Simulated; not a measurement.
Molecular dynamics of GaSiH$_{4}$SeF

- system: GaSiH$_{4}$SeF, SMILES F[SiH]([GaH2])[SeH]
- method: RKS BLYP-d3bj/def2-SVP

The geometry comes from this level: PBE0-D4/def2-TZVP.

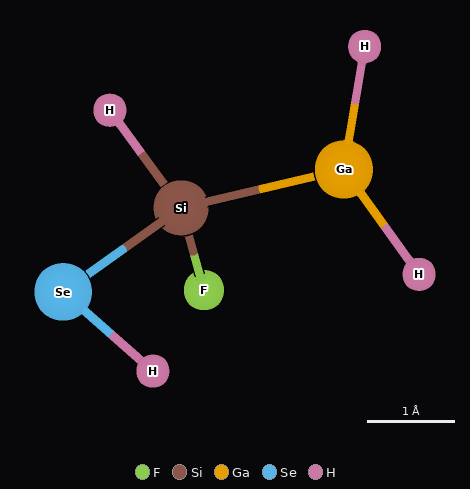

Fig. 1: The structure as given in the input (ball-and-stick view, seen at a tilt). Sticks mark near contacts. Bond lengths as drawn: F–Si 1.61 Å, Ga–H 1.57 Å, Ga–Si 2.39 Å, H–Se 1.47 Å, H–Si 1.48 Å and Se–Si 2.29 Å.

**Summary**

```csv
quantity,value
outcome,finished
mean temperature over the second half,200 K
trajectory,"20 steps, 20 fs"
ensemble,nve
temperature in the input,300 K
time step,1 fs
potential energy (last step),−128372.2498 eV
mean-field energy (last step),−128371.8061 eV
dispersion energy (last step),−0.4437 eV
SCF solution under orbital rotations (last step),stable
largest force (length of the vector) (last step),1.288 eV/Å
dipole moment (last step),1.55 D
hardware,"4 threads of Arm Neoverse V2, 23 GiB of memory available, shared host"
wall time,22 s (CPU time 82 s)
peak memory,0.43 GiB
```

So short a trajectory is not equilibrated.

**Input file**
```yaml
crystal:
  periodic: [false, false, false]
  atoms:
    - {symbol: F, position_ang: [-1.553126, -1.646152, 0.480016]}
    - {symbol: Si, position_ang: [-0.240462, -0.750294, 0.708093]}
    - {symbol: Ga, position_ang: [-0.347634, 1.494357, -0.113237]}
    - {symbol: Se, position_ang: [1.536374, -1.502977, -0.517230]}
    - {symbol: H, position_ang: [0.212061, -0.991889, 2.101631]}
    - {symbol: H, position_ang: [-0.864125, 1.716799, -1.579270]}
    - {symbol: H, position_ang: [0.265354, 2.680639, 0.707612]}
    - {symbol: H, position_ang: [0.991558, -1.000483, -1.787625]}
basis:
  gaussian: {orbitals: def2-SVP}
hamiltonian: {xc: {name: BLYP}, dispersion: d3bj}
md: {timestep: 1 fs, n_steps: 20, ensemble: nve, temperature: 300, initial_velocities: maxwell_boltzmann, seed: 595}
```

Launch command:
```bash
dft run in.yaml --threads 4 --pin off --events-out ev --progress --plain --max-ram 10444MiB
```

**What the program printed**
```
Functional definition: BLYP
  name "BLYP"
  cite "Becke, Phys. Rev. A 38, 3098 (1988) doi:10.1103/PhysRevA.38.3098"
  cite "Lee, Yang & Parr, Phys. Rev. B 37, 785 (1988) doi:10.1103/PhysRevB.37.785"
  parameter beta = 0.0042
  parameter a = 0.04918
  parameter b = 0.132
  parameter c = 0.2533
  parameter d = 0.349
  exchange = b88_x(beta = beta)
  correlation = lyp_c(a = a, b = b, c = c, d = d)
1277 factors; their error is unknown
mean field evaluation 1: about -128368.7805 eV, gradient 4.6e1 eV
mean field evaluation 2: about -128361.1206 eV, gradient 8.7e1 eV
mean field evaluation 4: about -128372.0041 eV, gradient 4.9e0 eV
mean field evaluation 8: about -128372.0330 eV, gradient 1.0e-1 eV
mean field evaluation 16: about -128371.8804 eV, gradient 1.1e-4 eV
mean field -128371.88036910 eV, -4717.5795899786 hartree, gradient 4.1e-5 eV, S^2 0.000000; 0 other end points of the search recorded, 0 dependent functions left out
the calculation of the forces begins
reference -128371.88072515 eV, -4717.5796030633 hartree; 46, 46 occupied and 70, 70 virtual orbitals, 1277 factors
md step     0: t =     0.00 fs  T =   300.0 K  F+E_penalty+E_count = -128372.32824299 eV  E_kin = 0.232668 eV  conserved = -128372.09557499 eV  (27 SCF iters)
these checks for a lower state are left out or cut short: starts, cluster_reference, orbital_swaps, neighbouring_geometries, increment
1277 factors; their error is unknown
mean field -128371.88709520 eV, -4717.5798371582 hartree, gradient 2.2e-5 eV, S^2 0.000000; 0 other end points of the search recorded, 0 dependent functions left out
[... from here on the field's lines of each further geometry are left out, up to the last ...]
md step     1: t =     1.00 fs  T =   308.1 K  F+E_penalty+E_count = -128372.33450523 eV  E_kin = 0.238918 eV  conserved = -128372.09558731 eV  (29 SCF iters, 3 dispersion substeps)
md step     2: t =     2.00 fs  T =   278.3 K  F+E_penalty+E_count = -128372.31037632 eV  E_kin = 0.215846 eV  conserved = -128372.09453045 eV  (28 SCF iters, 3 dispersion substeps)
md step     3: t =     3.00 fs  T =   229.5 K  F+E_penalty+E_count = -128372.27119401 eV  E_kin = 0.177964 eV  conserved = -128372.09323016 eV  (28 SCF iters, 3 dispersion substeps)
md step     4: t =     4.00 fs  T =   186.4 K  F+E_penalty+E_count = -128372.23687474 eV  E_kin = 0.144570 eV  conserved = -128372.09230441 eV  (28 SCF iters, 3 dispersion substeps)
md step     5: t =     5.00 fs  T =   167.5 K  F+E_penalty+E_count = -128372.22194340 eV  E_kin = 0.129904 eV  conserved = -128372.09203961 eV  (29 SCF iters, 3 dispersion substeps)
md step     6: t =     6.00 fs  T =   178.1 K  F+E_penalty+E_count = -128372.23059853 eV  E_kin = 0.138113 eV  conserved = -128372.09248555 eV  (29 SCF iters, 3 dispersion substeps)
md step     7: t =     7.00 fs  T =   209.3 K  F+E_penalty+E_count = -128372.25579582 eV  E_kin = 0.162289 eV  conserved = -128372.09350669 eV  (29 SCF iters, 3 dispersion substeps)
md step     8: t =     8.00 fs  T =   241.1 K  F+E_penalty+E_count = -128372.28170461 eV  E_kin = 0.186996 eV  conserved = -128372.09470829 eV  (28 SCF iters, 3 dispersion substeps)
md step     9: t =     9.00 fs  T =   251.5 K  F+E_penalty+E_count = -128372.29041370 eV  E_kin = 0.195031 eV  conserved = -128372.09538270 eV  (28 SCF iters, 3 dispersion substeps)
md step    10: t =    10.00 fs  T =   229.6 K  F+E_penalty+E_count = -128372.27293113 eV  E_kin = 0.178074 eV  conserved = -128372.09485679 eV  (28 SCF iters, 3 dispersion substeps)
md step    11: t =    11.00 fs  T =   187.2 K  F+E_penalty+E_count = -128372.23855206 eV  E_kin = 0.145217 eV  conserved = -128372.09333506 eV  (28 SCF iters, 3 dispersion substeps)
md step    12: t =    12.00 fs  T =   153.0 K  F+E_penalty+E_count = -128372.21078158 eV  E_kin = 0.118652 eV  conserved = -128372.09213002 eV  (29 SCF iters, 3 dispersion substeps)
md step    13: t =    13.00 fs  T =   149.2 K  F+E_penalty+E_count = -128372.20796710 eV  E_kin = 0.115696 eV  conserved = -128372.09227148 eV  (29 SCF iters, 3 dispersion substeps)
md step    14: t =    14.00 fs  T =   174.1 K  F+E_penalty+E_count = -128372.22839825 eV  E_kin = 0.135064 eV  conserved = -128372.09333472 eV  (29 SCF iters, 3 dispersion substeps)
md step    15: t =    15.00 fs  T =   208.2 K  F+E_penalty+E_count = -128372.25580767 eV  E_kin = 0.161499 eV  conserved = -128372.09430906 eV  (29 SCF iters, 3 dispersion substeps)
md step    16: t =    16.00 fs  T =   231.6 K  F+E_penalty+E_count = -128372.27429837 eV  E_kin = 0.179625 eV  conserved = -128372.09467326 eV  (29 SCF iters, 3 dispersion substeps)
md step    17: t =    17.00 fs  T =   235.6 K  F+E_penalty+E_count = -128372.27712220 eV  E_kin = 0.182708 eV  conserved = -128372.09441442 eV  (29 SCF iters, 3 dispersion substeps)
md step    18: t =    18.00 fs  T =   224.0 K  F+E_penalty+E_count = -128372.26747451 eV  E_kin = 0.173708 eV  conserved = -128372.09376690 eV  (28 SCF iters, 3 dispersion substeps)
md step    19: t =    19.00 fs  T =   208.6 K  F+E_penalty+E_count = -128372.25486678 eV  E_kin = 0.161778 eV  conserved = -128372.09308900 eV  (30 SCF iters, 3 dispersion substeps)
the calculation of the forces begins
reference -128371.80611492 eV, -4717.5768611879 hartree; 46, 46 occupied and 70, 70 virtual orbitals, 1277 factors
1277 factors; their error is unknown
mean field evaluation 192: about -128371.8058 eV, gradient 1.7e-2 eV
mean field -128371.80575836 eV, -4717.5768480846 hartree, gradient 8.4e-6 eV, S^2 0.000000; 1 other end points of the search recorded, 0 dependent functions left out
the calculation of the forces begins
reference -128371.80611492 eV, -4717.5768611879 hartree; 46, 46 occupied and 70, 70 virtual orbitals, 1277 factors
md step    20: t =    20.00 fs  T =   202.0 K  F+E_penalty+E_count = -128372.24941706 eV  E_kin = 0.156670 eV  conserved = -128372.09274734 eV  (28 SCF iters, 3 dispersion substeps)
```

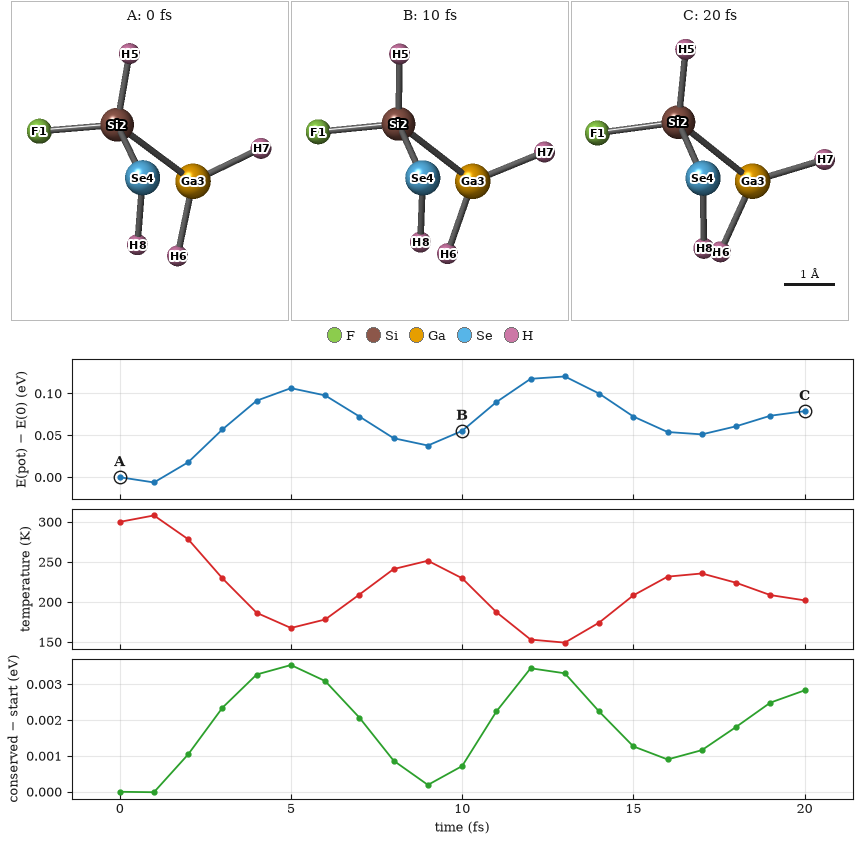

Fig. 2: Frames of the molecular dynamics (ball-and-stick, seen at a tilt) above the curves, on which the letters mark them. The trajectory kept here has 21 frames over 20 fs. The temperature starts at 300 K, ranges from 149 to 308 K and averages 200 K over the second half. The potential energy ends 0.079 eV above its first value. The conserved quantity stays within 0.0035 eV. After an unweighted best fit of the last frame on the first, the root-mean-square displacement is 0.17 Å.

```
Total energy: -128372.24977362 eV, -4717.5931653443 hartree
Atom 0 at    -1.638838    -1.616211     0.447983 Å, force     0.907850     0.615669     0.252494 eV/Å
Atom 1 at    -0.226074    -0.733721     0.761277 Å, force    -0.523870    -1.091629     0.439568 eV/Å
Atom 2 at    -0.356912     1.494123    -0.112020 Å, force    -0.506458    -0.293090    -0.461743 eV/Å
Atom 3 at     1.561534    -1.513711    -0.527561 Å, force    -0.425971     0.597661    -1.012991 eV/Å
Atom 4 at     0.284551    -1.167990     2.160679 Å, force    -0.328874     0.325920    -0.624750 eV/Å
Atom 5 at    -1.161721     1.517946    -1.519816 Å, force     0.283945     0.062275     0.322927 eV/Å
Atom 6 at     0.338874     2.741076     0.490039 Å, force     0.206321     0.316458     0.139962 eV/Å
Atom 7 at     1.028305    -0.854915    -1.841425 Å, force     0.387058    -0.533263     0.944533 eV/Å
Dipole moment:     0.104491     0.299344     0.060704 e Å
```

**Trajectory as extended XYZ (Å, eV, eV/Å), 12 of the 21 frames kept, from step=0 to step=20**
```
8
Properties=species:S:1:pos:R:3:forces:R:3 step=0 time_fs=0.0 energy=-128372.32824 temperature=300.0
F    -1.5531   -1.6462    0.4800   -1.2782  -0.8334  -0.2455
Si   -0.2405   -0.7503    0.7081    0.6817   0.8793   0.3572
Ga   -0.3476    1.4944   -0.1132   -0.0394  -0.0661   0.0682
Se    1.5364   -1.5030   -0.5172    0.6240  -0.2874   0.0584
H     0.2121   -0.9919    2.1016    0.1245  -0.0287   0.2502
H    -0.8641    1.7168   -1.5793   -0.0585   0.0346  -0.2120
H     0.2654    2.6806    0.7076    0.0999   0.1840   0.1002
H     0.9916   -1.0005   -1.7876   -0.1539   0.1177  -0.3767
8
Properties=species:S:1:pos:R:3:forces:R:3 step=2 time_fs=2.0 energy=-128372.31038 temperature=278.3
F    -1.5583   -1.6426    0.4787   -1.1288  -0.6655  -0.2849
Si   -0.2392   -0.7455    0.7090    0.7027   0.3733   0.9267
Ga   -0.3481    1.4939   -0.1126   -0.3192  -0.0639  -0.5168
Se    1.5386   -1.5043   -0.5170    0.1402   0.1535  -0.9045
H     0.2143   -1.0725    2.1243   -0.0205   0.2215  -0.2764
H    -0.9202    1.6984   -1.6144    0.1717  -0.0476   0.3644
H     0.2661    2.6770    0.6904    0.1618   0.3095   0.1453
H     0.9609   -0.9572   -1.8242    0.2920  -0.2809   0.5462
8
Properties=species:S:1:pos:R:3:forces:R:3 step=4 time_fs=4.0 energy=-128372.23688 temperature=186.4
F    -1.5657   -1.6404    0.4769   -0.8722  -0.4290  -0.2926
Si   -0.2370   -0.7402    0.7112    0.5692  -0.1755   1.2631
Ga   -0.3487    1.4933   -0.1122   -0.4568   0.0437  -0.7855
Se    1.5410   -1.5056   -0.5172   -0.1302   0.4056  -1.3390
H     0.2159   -1.1446    2.1370   -0.1057   0.4451  -0.5942
H    -0.9698    1.6784   -1.6361    0.3337  -0.0795   0.7028
H     0.2729    2.6847    0.6785    0.1441   0.2781   0.0953
H     0.9408   -0.9242   -1.8413    0.5180  -0.4886   0.9501
8
Properties=species:S:1:pos:R:3:forces:R:3 step=5 time_fs=5.0 energy=-128372.22194 temperature=167.5
F    -1.5701   -1.6396    0.4758   -0.7199  -0.2978  -0.2875
Si   -0.2356   -0.7376    0.7130    0.4480  -0.4235   1.3080
Ga   -0.3492    1.4931   -0.1122   -0.4615   0.1320  -0.7904
Se    1.5422   -1.5062   -0.5175   -0.1750   0.4460  -1.3525
H     0.2153   -1.1748    2.1354   -0.1144   0.5228  -0.6331
H    -0.9902    1.6672   -1.6375    0.3761  -0.0776   0.7665
H     0.2784    2.6928    0.6741    0.1067   0.2058   0.0400
H     0.9378   -0.9143   -1.8368    0.5399  -0.5076   0.9489
8
Properties=species:S:1:pos:R:3:forces:R:3 step=7 time_fs=7.0 energy=-128372.25580 temperature=209.3
F    -1.5800   -1.6385    0.4730   -0.3984  -0.0337  -0.2637
Si   -0.2323   -0.7328    0.7177    0.1239  -0.8047   1.1456
Ga   -0.3502    1.4926   -0.1124   -0.3611   0.3230  -0.5840
Se    1.5444   -1.5072   -0.5186   -0.0794   0.3418  -0.9867
H     0.2110   -1.2197    2.1144   -0.0622   0.5798  -0.4615
H    -1.0200    1.6428   -1.6184    0.3733  -0.0464   0.6874
H     0.2921    2.7139    0.6658    0.0045   0.0046  -0.0900
H     0.9470   -0.9088   -1.8018    0.3995  -0.3643   0.5528
8
Properties=species:S:1:pos:R:3:forces:R:3 step=9 time_fs=9.0 energy=-128372.29041 temperature=251.5
F    -1.5907   -1.6374    0.4698   -0.0854   0.2064  -0.2235
Si   -0.2289   -0.7292    0.7241   -0.2730  -0.9808   0.6635
Ga   -0.3514    1.4923   -0.1130   -0.1444   0.4516  -0.1418
Se    1.5466   -1.5081   -0.5202    0.2588  -0.0201  -0.1178
H     0.2045   -1.2428    2.0765    0.0759   0.4839   0.0152
H    -1.0358    1.6168   -1.5736    0.2382   0.0099   0.3343
H     0.3060    2.7352    0.6542   -0.0872  -0.1819  -0.1899
H     0.9708   -0.9166   -1.7469    0.0171   0.0311  -0.3400
8
Properties=species:S:1:pos:R:3:forces:R:3 step=11 time_fs=11.0 energy=-128372.23855 temperature=187.2
F    -1.6015   -1.6360    0.4661    0.1997   0.4021  -0.1633
Si   -0.2259   -0.7269    0.7313   -0.6751  -0.9720   0.0049
Ga   -0.3527    1.4923   -0.1137    0.1474   0.4626   0.4537
Se    1.5490   -1.5089   -0.5219    0.6186  -0.4296   0.7895
H     0.2011   -1.2476    2.0396    0.2516   0.2737   0.6269
H    -1.0429    1.5911   -1.5166   -0.0254   0.0721  -0.2448
H     0.3166    2.7498    0.6354   -0.1277  -0.2760  -0.2195
H     0.9952   -0.9230   -1.7052   -0.3891   0.4671  -1.2474
8
Properties=species:S:1:pos:R:3:forces:R:3 step=13 time_fs=13.0 energy=-128372.20797 temperature=149.2
F    -1.6119   -1.6337    0.4620    0.4504   0.5444  -0.0799
Si   -0.2237   -0.7259    0.7386   -0.9454  -0.9432  -0.4338
Ga   -0.3539    1.4925   -0.1140    0.3908   0.3588   0.9544
Se    1.5516   -1.5100   -0.5232    0.5356  -0.3847   0.7491
H     0.2070   -1.2419    2.0259    0.3329   0.1166   0.9532
H    -1.0509    1.5681   -1.4689   -0.3074   0.1109  -0.8027
H     0.3226    2.7541    0.6085   -0.0996  -0.2429  -0.1721
H     1.0058   -0.9128   -1.7087   -0.3573   0.4401  -1.1682
8
Properties=species:S:1:pos:R:3:forces:R:3 step=15 time_fs=15.0 energy=-128372.25581 temperature=208.2
F    -1.6215   -1.6303    0.4578    0.6589   0.6311   0.0208
Si   -0.2229   -0.7263    0.7453   -0.9683  -1.0421  -0.3353
Ga   -0.3549    1.4929   -0.1139    0.3720   0.1713   0.9691
Se    1.5545   -1.5112   -0.5242    0.0734   0.0894  -0.1375
H     0.2252   -1.2311    2.0472    0.2102   0.1537   0.6769
H    -1.0703    1.5492   -1.4509   -0.3846   0.1080  -0.9246
H     0.3249    2.7495    0.5751   -0.0086  -0.0875  -0.0665
H     1.0037   -0.8868   -1.7546    0.0469  -0.0240  -0.2028
8
Properties=species:S:1:pos:R:3:forces:R:3 step=16 time_fs=16.0 energy=-128372.27430 temperature=231.6
F    -1.6258   -1.6282    0.4557    0.7431   0.6539   0.0730
Si   -0.2230   -0.7270    0.7484   -0.9013  -1.1163  -0.1391
Ga   -0.3553    1.4932   -0.1137    0.2353   0.0579   0.7520
Se    1.5560   -1.5118   -0.5247   -0.1440   0.3213  -0.5668
H     0.2377   -1.2237    2.0686    0.0904   0.2204   0.3753
H    -1.0854    1.5413   -1.4553   -0.3076   0.0957  -0.7670
H     0.3256    2.7455    0.5572    0.0512   0.0202  -0.0044
H     1.0023   -0.8730   -1.7830    0.2329  -0.2531   0.2769
8
Properties=species:S:1:pos:R:3:forces:R:3 step=18 time_fs=18.0 energy=-128372.26748 temperature=224.0
F    -1.6332   -1.6229    0.4517    0.8621   0.6598   0.1714
Si   -0.2240   -0.7295    0.7547   -0.7075  -1.1937   0.2624
Ga   -0.3561    1.4937   -0.1129   -0.1697  -0.1650   0.0969
Se    1.5589   -1.5129   -0.5259   -0.4027   0.5959  -1.0542
H     0.2641   -1.2020    2.1190   -0.1603   0.3302  -0.2451
H    -1.1233    1.5283   -1.4835   -0.0115   0.0711  -0.2087
H     0.3292    2.7390    0.5217    0.1629   0.2281   0.1022
H     1.0074   -0.8542   -1.8283    0.4268  -0.5264   0.8750
8
Properties=species:S:1:pos:R:3:forces:R:3 step=20 time_fs=20.0 energy=-128372.24942 temperature=202.0
F    -1.6388   -1.6162    0.4480    0.9079   0.6157   0.2525
Si   -0.2261   -0.7337    0.7613   -0.5239  -1.0916   0.4396
Ga   -0.3569    1.4941   -0.1120   -0.5065  -0.2931  -0.4617
Se    1.5615   -1.5137   -0.5276   -0.4260   0.5977  -1.0130
H     0.2846   -1.1680    2.1607   -0.3289   0.3259  -0.6248
H    -1.1617    1.5179   -1.5198    0.2839   0.0623   0.3229
H     0.3389    2.7411    0.4900    0.2063   0.3165   0.1400
H     1.0283   -0.8549   -1.8414    0.3871  -0.5333   0.9445
```
